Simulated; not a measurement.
**CrSBr: parallel and opposed starts**

Does CrSBr prefer parallel or opposed moments?

Program: an electronic-structure code. Level of theory: PBE with U = 3.5 eV on Cr d; plane-wave spin-polarised DFT, collinear, default PAW files, self-consistent single point. Results are calculated unless marked as measured.

The experiments to compare with:

For CrSBr, orthorhombic FeOCl-type (ground CVT-grown single crystals, 1.8 K), “Dynamic Magnetic Crossover at the Origin of the Hidden-Order in van der Waals Antiferromagnet CrSBr” (2022, arxiv:2203.11785) gives, by neutron powder diffraction, Rietveld: moment (ordered moment per Cr) 3.09 ± 0.01 μB.

Report form: the programs' logs are mostly left out.

### Step 1. The starting structure

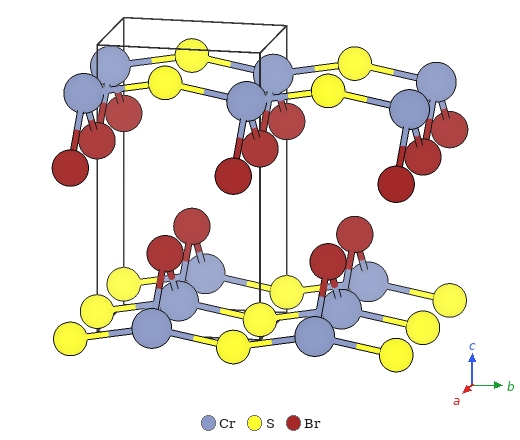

The starting structure, seen slightly off an axis (chromium light blue, sulfur yellow, bromine red). 2×2×1 cells are drawn. Some periodic images of atoms are drawn too.

### Step 2. Start 1: ferro ++

The density is converged from the given moments; the state reached depends on that start.

All moments start parallel, the simplest order.

input.yaml reads:

```yaml
crystal:
  lattice:
    - [3.54045614, 0.0, 0.0]
    - [0.0, 4.75547185, 0.0]
    - [0.0, 0.0, 8.39404235]
  atoms:
    - { symbol: Cr, position: [0.5, 0.0, 0.8787434], spin: 3.0 }
    - { symbol: Cr, position: [0.0, 0.5, 0.1212566], spin: 3.0 }
    - { symbol: S, position: [0.5, 0.5, 0.92950143] }
    - { symbol: S, position: [0.0, 0.0, 0.07049857] }
    - { symbol: Br, position: [0.0, 0.0, 0.66595786] }
    - { symbol: Br, position: [0.5, 0.5, 0.33404214] }
magnetization:
  spin_polarized: true
kpoints:
  mp_grid: { grid: [8, 6, 4] }
hamiltonian:
  xc: pbe
  hubbard: { sites: [{ species: Cr, l: d, u_eff: 3.5 }] }
scf:
  occupations: { method: fermi_dirac, width: 0.1 }
checkpoint:
  write: ground.run
  compress: false
  write_wavefunctions: false
  write_every: 100000
```

On the command line:

```sh
dft run input.yaml --threads 4 --pin off --max-ram 8192MiB --backend cpu --events-out ev --progress --plain --runs-dir out
```

The job ended after 16 s (4 threads of Arm Neoverse V2, shared host; peak memory 0.84 GiB).

Site moment by atom:

| atom | site moment (μB) |
| --- | --- |
| Cr1 | 2.94 |
| Cr2 | 2.94 |
| S3 | -0.22 |
| S4 | -0.22 |
| Br5 | -0.07 |
| Br6 | -0.07 |

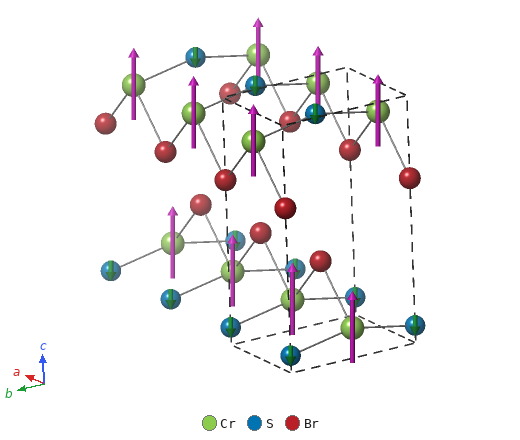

Site moment as arrows, the longest 2.94 μB. Up and down stand for the sign. Arrows give size and sign along the axis of quantisation, drawn up and down the page. Each arrow also spans its atom, so small moments look longer than they are. The two directions have two colours. 3×1×1 cells are drawn. Some periodic images of atoms are drawn too.

The run ends ferromagnetic, with moments up to 2.94 μB.

### Step 3. Run 2 (antiferro +−)

Opposed moments come next; the k mesh has the same density, so that energies compare.

The shells start from the occupation matrices of the lowest run so far, in the hope that the orders share one orbital state.

input.yaml reads:

```yaml
crystal:
  lattice:
    - [3.54045614, 0.0, 0.0]
    - [0.0, 4.75547185, 0.0]
    - [0.0, 0.0, 8.39404235]
  atoms:
    - { symbol: Cr, position: [0.5, 0.0, 0.8787434], spin: 3.0 }
    - { symbol: Cr, position: [0.0, 0.5, 0.1212566], spin: -3.0 }
    - { symbol: S, position: [0.5, 0.5, 0.92950143] }
    - { symbol: S, position: [0.0, 0.0, 0.07049857] }
    - { symbol: Br, position: [0.0, 0.0, 0.66595786] }
    - { symbol: Br, position: [0.5, 0.5, 0.33404214] }
magnetization:
  spin_polarized: true
kpoints:
  mp_grid: { grid: [8, 6, 4] }
hamiltonian:
  xc: pbe
  hubbard:
    occupation_matrices:
      a0_more:
        matrix:
          - [0.8624, 0.0, 0.0, -0.2133, 0.0]
          - [0.0, 0.5312, 0.0, 0.0, 0.0]
          - [0.0, 0.0, 0.9813, 0.0, 0.0]
          - [-0.2133, 0.0, 0.0, 0.6224, 0.0]
          - [0.0, 0.0, 0.0, 0.0, 0.9875]
      a0_less:
        matrix:
          - [0.102, 0.0, 0.0, 0.0764, 0.0]
          - [0.0, 0.2507, 0.0, 0.0, 0.0]
          - [0.0, 0.0, 0.0604, 0.0, 0.0]
          - [0.0764, 0.0, 0.0, 0.2002, 0.0]
          - [0.0, 0.0, 0.0, 0.0, 0.0609]
      a1_more:
        matrix:
          - [0.8624, 0.0, 0.0, -0.2133, 0.0]
          - [0.0, 0.5312, 0.0, 0.0, 0.0]
          - [0.0, 0.0, 0.9813, 0.0, 0.0]
          - [-0.2133, 0.0, 0.0, 0.6224, 0.0]
          - [0.0, 0.0, 0.0, 0.0, 0.9875]
      a1_less:
        matrix:
          - [0.102, 0.0, 0.0, 0.0764, 0.0]
          - [0.0, 0.2507, 0.0, 0.0, 0.0]
          - [0.0, 0.0, 0.0604, 0.0, 0.0]
          - [0.0764, 0.0, 0.0, 0.2002, 0.0]
          - [0.0, 0.0, 0.0, 0.0, 0.0609]
    sites:
      - { site: 0, l: d, u_eff: 3.5, starting_ns: [{ spin: up, occupation_matrix: a0_more }, { spin: down, occupation_matrix: a0_less }] }
      - { site: 1, l: d, u_eff: 3.5, starting_ns: [{ spin: up, occupation_matrix: a1_less }, { spin: down, occupation_matrix: a1_more }] }
scf:
  occupations: { method: fermi_dirac, width: 0.1 }
  lower_state_search: "off"
checkpoint:
  write: ground.run
  compress: false
  write_wavefunctions: false
  write_every: 100000
```

Wall time 23 s (4 threads); peak memory 0.81 GiB; 88 s of CPU time.

Site moment by atom:

| atom | site moment (μB) |
| --- | --- |
| Cr1 | 2.89 |
| Cr2 | -2.89 |
| S3 | 0.04 |
| S4 | -0.04 |
| Br5 | -0.05 |
| Br6 | 0.05 |

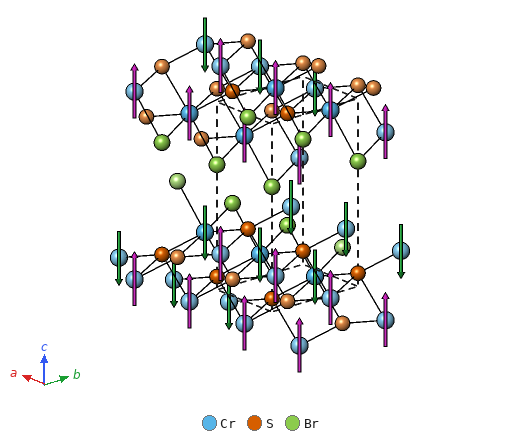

Site moment as arrows, the longest 2.89 μB. Up and down stand for the sign. Arrows give size and sign along the axis of quantisation, drawn up and down the page. The two directions have two colours. 2×1×1 cells are drawn. Some periodic images of atoms are drawn too.

The run ends antiferromagnetic, with moments up to 2.89 μB, 20.4 meV an atom above the first run in free energy.

### Step 4. Start 3: antiferro q=(1/2,1/2,0) +−+−

Wavevectors q are in fractions of the reciprocal vectors of the first cell as typed.

To compare like with like, the orbital state of the lowest run so far is carried over.

This order needs a doubled cell of 12 atoms.

input.yaml, as its differences from that of step 3:

```diff
@@ -2,11 +2,17 @@
   lattice:
-    - [3.54045614, 0.0, 0.0]
-    - [0.0, 4.75547185, 0.0]
+    - [7.08091228, 0.0, 0.0]
+    - [3.54045614, 4.75547185, 0.0]
     - [0.0, 0.0, 8.39404235]
   atoms:
-    - { symbol: Cr, position: [0.5, 0.0, 0.8787434], spin: 3.0 }
-    - { symbol: Cr, position: [0.0, 0.5, 0.1212566], spin: -3.0 }
+    - { symbol: Cr, position: [0.25, 0.0, 0.8787434], spin: 3.0 }
+    - { symbol: Cr, position: [0.75, 0.0, 0.8787434], spin: -3.0 }
+    - { symbol: Cr, position: [0.75, 0.5, 0.1212566], spin: 3.0 }
+    - { symbol: Cr, position: [0.25, 0.5, 0.1212566], spin: -3.0 }
+    - { symbol: S, position: [0.0, 0.5, 0.92950143] }
     - { symbol: S, position: [0.5, 0.5, 0.92950143] }
     - { symbol: S, position: [0.0, 0.0, 0.07049857] }
+    - { symbol: S, position: [0.5, 0.0, 0.07049857] }
     - { symbol: Br, position: [0.0, 0.0, 0.66595786] }
+    - { symbol: Br, position: [0.5, 0.0, 0.66595786] }
+    - { symbol: Br, position: [0.0, 0.5, 0.33404214] }
     - { symbol: Br, position: [0.5, 0.5, 0.33404214] }
@@ -15,3 +21,3 @@
 kpoints:
-  mp_grid: { grid: [8, 6, 4] }
+  mp_grid: { grid: [5, 6, 3] }
 hamiltonian:
@@ -50,3 +56,5 @@
       - { site: 0, l: d, u_eff: 3.5, starting_ns: [{ spin: up, occupation_matrix: a0_more }, { spin: down, occupation_matrix: a0_less }] }
-      - { site: 1, l: d, u_eff: 3.5, starting_ns: [{ spin: up, occupation_matrix: a1_less }, { spin: down, occupation_matrix: a1_more }] }
+      - { site: 1, l: d, u_eff: 3.5, starting_ns: [{ spin: up, occupation_matrix: a0_less }, { spin: down, occupation_matrix: a0_more }] }
+      - { site: 2, l: d, u_eff: 3.5, starting_ns: [{ spin: up, occupation_matrix: a1_more }, { spin: down, occupation_matrix: a1_less }] }
+      - { site: 3, l: d, u_eff: 3.5, starting_ns: [{ spin: up, occupation_matrix: a1_less }, { spin: down, occupation_matrix: a1_more }] }
 scf:
```

The job ended after 17 s (4 threads; peak memory 1.6 GiB).

Site moment by atom:

| atom | site moment (μB) |
| --- | --- |
| Cr1 | 2.89 |
| Cr2 | -2.89 |
| Cr3 | 2.89 |
| Cr4 | -2.89 |
| S5 | 0.00 |
| S6 | 0.00 |
| S7 | 0.00 |
| S8 | 0.00 |
| Br9 | 0.00 |
| Br10 | 0.00 |
| Br11 | 0.00 |
| Br12 | 0.00 |

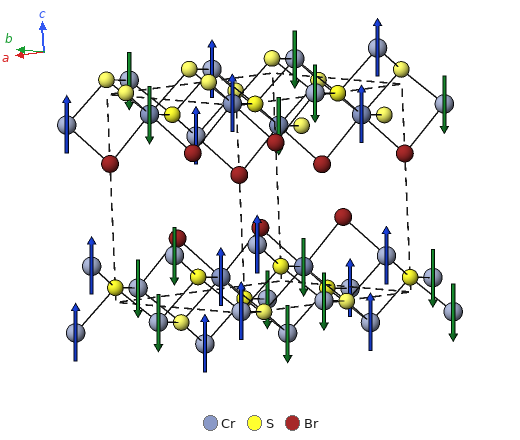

Site moment as arrows, the longest 2.89 μB. Up and down stand for the sign. Arrows give size and sign along the axis of quantisation, drawn up and down the page. The two directions have two colours. Some periodic images of atoms are drawn too.

The run ends antiferromagnetic, with moments up to 2.89 μB, 22.6 meV an atom above the first run in free energy.

### Step 5. Start 4: antiferro q=(0,1/2,0) +−+−

A self-consistent run from these starting moments shows which magnetic state they lead to.

To compare like with like, the orbital state of the lowest run so far is carried over.

This order needs a doubled cell of 12 atoms.

This run holds the same structure in another cell (a 7.081 → 3.540 Å, b 5.929 → 9.511 Å, γ 53.3 → 90.0°).

input.yaml, the sections that differ from step 4:

```yaml
crystal:
  lattice:
    - [3.54045614, 0.0, 0.0]
    - [0.0, 9.5109437, 0.0]
    - [0.0, 0.0, 8.39404235]
  atoms:
    - { symbol: Cr, position: [0.5, 0.0, 0.8787434], spin: 3.0 }
    - { symbol: Cr, position: [0.5, 0.5, 0.8787434], spin: -3.0 }
    - { symbol: Cr, position: [0.0, 0.25, 0.1212566], spin: 3.0 }
    - { symbol: Cr, position: [0.0, 0.75, 0.1212566], spin: -3.0 }
    - { symbol: S, position: [0.5, 0.25, 0.92950143] }
    - { symbol: S, position: [0.5, 0.75, 0.92950143] }
    - { symbol: S, position: [0.0, 0.0, 0.07049857] }
    - { symbol: S, position: [0.0, 0.5, 0.07049857] }
    - { symbol: Br, position: [0.0, 0.0, 0.66595786] }
    - { symbol: Br, position: [0.0, 0.5, 0.66595786] }
    - { symbol: Br, position: [0.5, 0.25, 0.33404214] }
    - { symbol: Br, position: [0.5, 0.75, 0.33404214] }
kpoints:
  mp_grid: { grid: [8, 3, 4] }
# magnetization, hamiltonian, scf, checkpoint: as in step 4
```

The job ended after 18 s (4 threads; peak memory 1.6 GiB).

The run ends antiferromagnetic, with moments up to 2.93 μB, 13.2 meV an atom above the first run in free energy.

### Step 6. Run 5 (antiferro q=(1/2,0,0) +−+−)

The shells start from the occupation matrices of the lowest run so far, in the hope that the orders share one orbital state.

The cell is doubled to 12 atoms to hold this order.

This run holds the same structure in another cell (a 3.540 → 7.081 Å, b 9.511 → 4.755 Å).

input.yaml, the sections that differ from step 5:

```yaml
crystal:
  lattice:
    - [7.08091228, 0.0, 0.0]
    - [0.0, 4.75547185, 0.0]
    - [0.0, 0.0, 8.39404235]
  atoms:
    - { symbol: Cr, position: [0.25, 0.0, 0.8787434], spin: 3.0 }
    - { symbol: Cr, position: [0.75, 0.0, 0.8787434], spin: -3.0 }
    - { symbol: Cr, position: [0.0, 0.5, 0.1212566], spin: 3.0 }
    - { symbol: Cr, position: [0.5, 0.5, 0.1212566], spin: -3.0 }
    - { symbol: S, position: [0.25, 0.5, 0.92950143] }
    - { symbol: S, position: [0.75, 0.5, 0.92950143] }
    - { symbol: S, position: [0.0, 0.0, 0.07049857] }
    - { symbol: S, position: [0.5, 0.0, 0.07049857] }
    - { symbol: Br, position: [0.0, 0.0, 0.66595786] }
    - { symbol: Br, position: [0.5, 0.0, 0.66595786] }
    - { symbol: Br, position: [0.25, 0.5, 0.33404214] }
    - { symbol: Br, position: [0.75, 0.5, 0.33404214] }
kpoints:
  mp_grid: { grid: [4, 6, 4] }
# magnetization, hamiltonian, scf, checkpoint: as in step 5
```

The job ended after 27 s (4 threads; peak memory 1.8 GiB).

The run ends antiferromagnetic, with moments up to 2.88 μB, 19.7 meV an atom above the first run in free energy.

### Step 7. Energies of the orders

Lowest of the starts tried; no proof of the ground state. Ranking, by row:

| typed order | final state | order kept | energy over the lowest (meV an atom) | energy (meV a magnetic atom) | largest moment (μB) | net moment (μB a cell) | atoms |
| --- | --- | --- | --- | --- | --- | --- | --- |
| ferro ++ | ferromagnetic | yes | 0 | 0 | 2.942 | 6.001 | 6 |
| antiferro q=(0,1/2,0) +-+- | antiferromagnetic | yes | 13.19 | 39.56 | 2.931 | 0 | 12 |
| antiferro q=(1/2,0,0) +-+- | antiferromagnetic | yes | 19.72 | 59.16 | 2.877 | 0 | 12 |
| antiferro +- | antiferromagnetic | yes | 20.38 | 61.15 | 2.887 | 0 | 6 |
| antiferro q=(1/2,1/2,0) +-+- | antiferromagnetic | yes | 22.55 | 67.65 | 2.89 | 0 | 12 |

### Step 8. Do the couplings give these energies?

Couplings from a run on the lowest state (constrained moments), the nearest shells, then any above a tenth of the largest J:

| pair | distance (Å) | mean J (meV) | range within the shell (meV) |
| --- | --- | --- | --- |
| Cr–Cr | 3.54 | 7.92 | 0 |
| Cr–Cr | 3.60 | 7.44 | 0 |
| Cr–Cr | 4.76 | 2.79 | 0 |
| Cr–Cr | 5.93 | -0.133 | 0 |
| Cr–Cr | 6.16 | 0.0609 | 0 |
| Cr–Cr | 7.02 | 0.0287 | 0 |
| Cr–Cr | 7.08 | -0.622 | 0 |
| Cr–Cr | 7.63 | 0.420 | 0 |

With E = −Σ J e·e over ordered pairs, summed pair by pair out to 11.94 Å, the orders cost (meV a magnetic atom):

| typed order | self-consistent | from the couplings |
| --- | --- | --- |
| ferro ++ | 0.0 | 0.0 |
| antiferro q=(0,1/2,0) +-+- | 39.6 | 41.9 |
| antiferro q=(1/2,0,0) +-+- | 59.2 | 62.5 |
| antiferro +- | 61.2 | 63.6 |
| antiferro q=(1/2,1/2,0) +-+- | 67.7 | 74.7 |

### Step 9. Summary of results

| Item | Value |
| --- | --- |
| lowest state found | ferromagnetic (typed ferro ++) |
| largest site moment in that state | 2.94 μB |
| net moment a cell in that state | 6 μB |
| next state | antiferromagnetic, 39.6 meV a magnetic atom higher |

What this shows: Of the runs that finished, the ferromagnetic state from the start «ferro ++» lies lowest, with moments up to 2.94 μB, 40 meV a magnetic atom below the next, an antiferromagnetic state. The moments on Cr change by no more than 3 % between the orders, so they keep their size. The couplings rank the orders as the self-consistent runs do; the largest miss is 7.08 meV, on an order at 67.7 meV.

What this leaves open: The k meshes of the cells are not all equivalent, which blurs small differences. Only 5 distinct collinear end states were compared; further patterns, canted and longer-period orders are not in the ranking. Computed site moments are spin alone, inside a sphere; measured ones hold the orbital part as well. The cell is a computed entry of a database, at its computed volume; whether it is the phase that this substance takes at low temperature was not checked, so the results belong to this structure alone.

Calculation against experiment:

```
        quantity  measured  PBE with U = 3.5 eV on Cr d
moment (Cr) (μB)      3.09                2.94 (-4.8 %)
```

Measured values from arxiv:2203.11785 (2022).

How well it matches: The moment is off by -4.8 %. No cell relaxation is part of this session.

[Logs and program files are shortened in this print: banners, set-up blocks, solver, clock and traceback lines can be left out without a mark of their own.]

[Logs are printed without paths, hosts, clocks, repeated set-up lines and the standing remarks that a program may print on its own settings, such as how far it seeks lower states.]

[Hosts, paths, dates, database ids (printed as entryN), source tags and the programs' standing remarks are cut or masked in the printed files.]

[Where a cell is said to come from a database of computed structures, the database is the Materials Project.]
